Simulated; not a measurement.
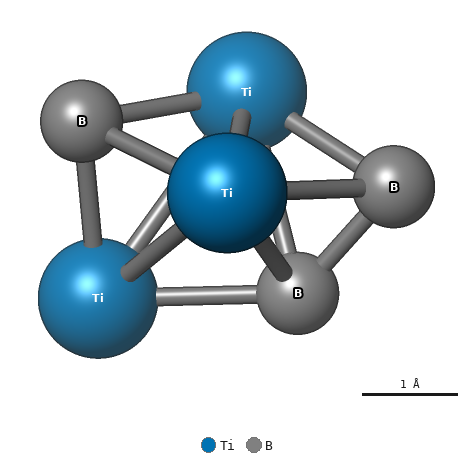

Figure 1. The structure as given in the input (ball-and-stick view, seen at a tilt). Sticks mark near contacts. Bond lengths as drawn: B–B 1.59 Å, B–Ti 2.05 to 2.25 Å and Ti–Ti 2.51 to 2.69 Å.

# Single-point calculation, with input and output: Ti3B3

The run: single-point calculation of Ti3B3, multiplicity 2. Method and program: UKS PBE0-D4/def2-TZVP.

The geometry comes from this level: r2SCAN-D4/def2-SVP.

**Log**
```
Functional definition: PBE0
  name "PBE0"
  cite "Adamo & Barone, J. Chem. Phys. 110, 6158 (1999) doi:10.1063/1.478522"
  cite "Perdew, Burke & Ernzerhof, Phys. Rev. Lett. 77, 3865 (1996) doi:10.1103/PhysRevLett.77.3865"
  parent pbe
  parameter a = 0.25
  parameter kappa = 0.804
  parameter beta = 0.06672455060314922
  exchange = (1 - a)*pbe_x(kappa = kappa, mu = beta*pi^2/3) + a*exact_x
  correlation = pbe_c(beta = beta)
these checks for a lower state are left out or cut short: starts
1905 factors; their error is unknown
mean field evaluation 1: about -71346.1145 eV, gradient 6.6e1 eV
mean field evaluation 2: about -71348.0297 eV, gradient 2.6e0 eV
mean field evaluation 4: about -71348.4848 eV, gradient 1.8e-1 eV
mean field evaluation 8: about -71348.4853 eV, gradient 3.0e-5 eV
mean field -71348.48528257 eV, -2622.0084723940 hartree, gradient 1.3e-5 eV, S^2 1.858256; 0 other end points of the search recorded, 0 dependent functions left out
reference -71348.48531312 eV, -2622.0084735167 hartree; 41, 40 occupied and 187, 188 virtual orbitals, 1905 factors
Total energy: -71348.69434993 eV, -2622.0161554780 hartree
Checks for a lower state left out: starts
```

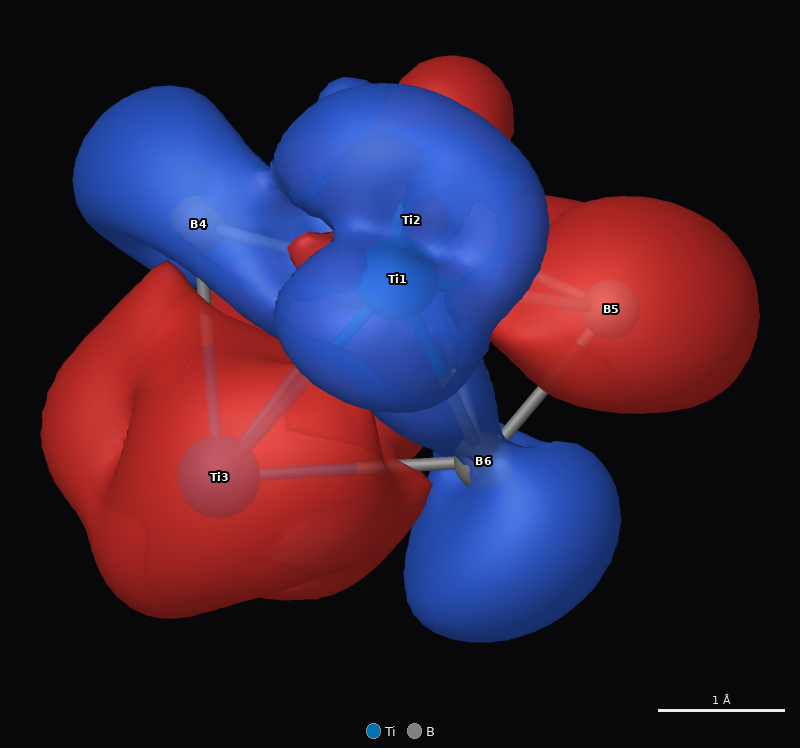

Figure 2. Isosurfaces of the spin density at +0.015 (red) and −0.015 e/Å³ (blue), seen face on. The unpaired spin (1 electron) lies mostly on Ti3 (about 1.2), Ti2 (about 0.3) and B5 (about 0.2), in electrons by Hirshfeld's partition, with opposite, polarisation-induced spin on Ti1 and B6.

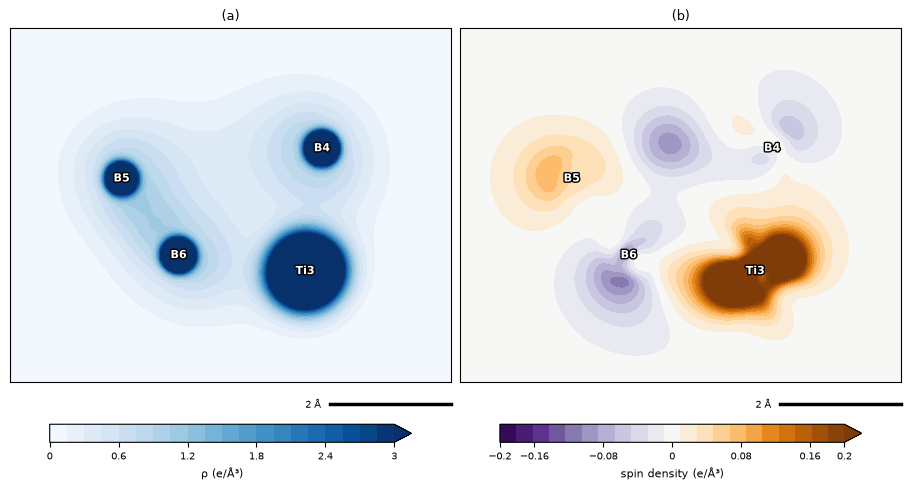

Figure 3. (a) electron density; (b) spin density on the plane of atoms B4, Ti3 and B6. The section cuts through Ti and B sites. Ti–B (2.05 Å): ρ is about 0.63 e/Å³ halfway. The unpaired spin (1 electron) lies mostly on Ti3 (about 1.2), Ti2 (about 0.3) and B5 (about 0.2), in electrons by Hirshfeld's partition, with opposite, polarisation-induced spin on Ti1 and B6.

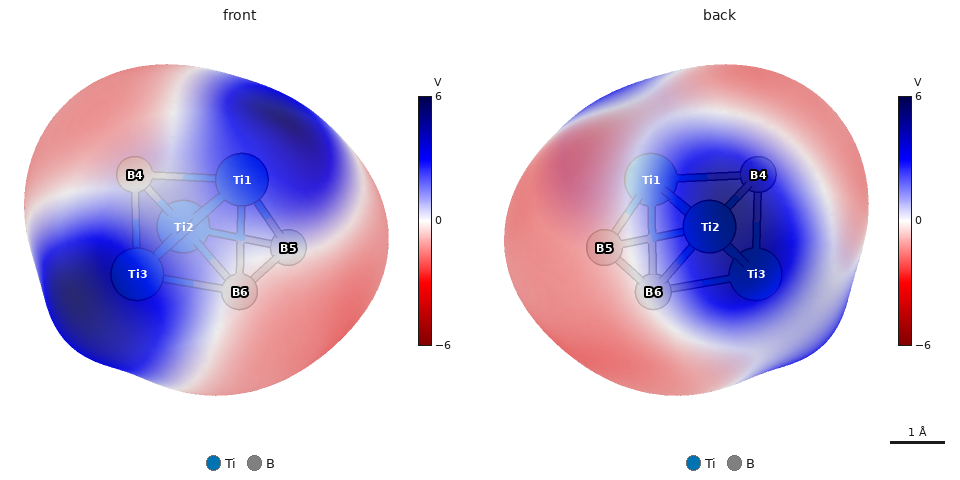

Figure 4. The electrostatic potential painted on the density surface at 0.002 e/bohr³, seen at a tilt and from behind; the colour scale runs from red (negative) to blue (positive). A positive charge is drawn to the negative regions and a negative charge to the positive ones.

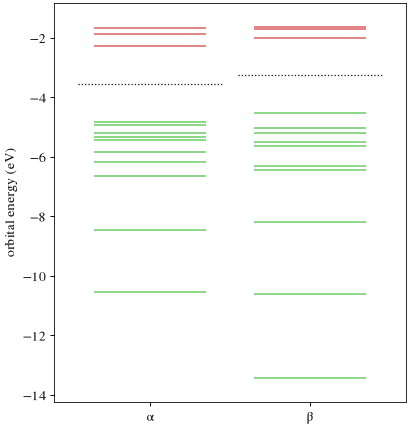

Figure 5. Orbital energies near the frontier for α and β spins; the dotted line parts filled from empty levels, and levels within 0.02 eV of each other stand side by side. α: highest filled −4.82 eV, lowest empty −2.27 eV, 2.55 eV apart; β: highest filled −4.51 eV, lowest empty −2.01 eV, 2.50 eV apart.

This output came from the following input.

**Input file**
```yaml
crystal:
  periodic: [false, false, false]
  atoms:
    - {symbol: Ti, position_ang: [-0.051180, -1.265390, 0.624392]}
    - {symbol: Ti, position_ang: [-0.865480, 1.082775, 0.300119]}
    - {symbol: Ti, position_ang: [0.350935, -0.137611, -1.763917]}
    - {symbol: B, position_ang: [-1.401453, -0.577788, -0.802868]}
    - {symbol: B, position_ang: [0.710370, 0.521644, 1.561758]}
    - {symbol: B, position_ang: [1.256807, 0.376380, 0.080526]}
basis:
  gaussian: {orbitals: def2-TZVP, initial_orbitals: start.molden}
magnetization: {spin_polarized: true, initial_magnetization: 1}
hamiltonian: {xc: pbe0, dispersion: d4}
scf: {omitted_lower_state_checks: [starts]}
output: {orbitals: {seedname: orbitals}}
```

Launched with:
```bash
dft run in.yaml --threads 4 --pin off --events-out ev --progress --plain --max-ram 4787MiB
```

**Key numbers**

```tsv
quantity	value
outcome	converged
total energy	−71348.6943 eV
mean-field energy	−71348.4853 eV
dispersion energy	−0.2090 eV
⟨S²⟩	1.858
SCF solution under orbital rotations	stable
HOMO (either spin)	−4.51 eV
LUMO (either spin)	−2.27 eV
hardware	4 threads of Arm Neoverse V2, 23 GiB of memory available, shared host
wall time	41 s (CPU time 2.6 min)
peak memory	1.7 GiB
```

**Remarks**

⟨S²⟩ is 1.86 against 0.75 for a pure state: the solution is spin-contaminated.
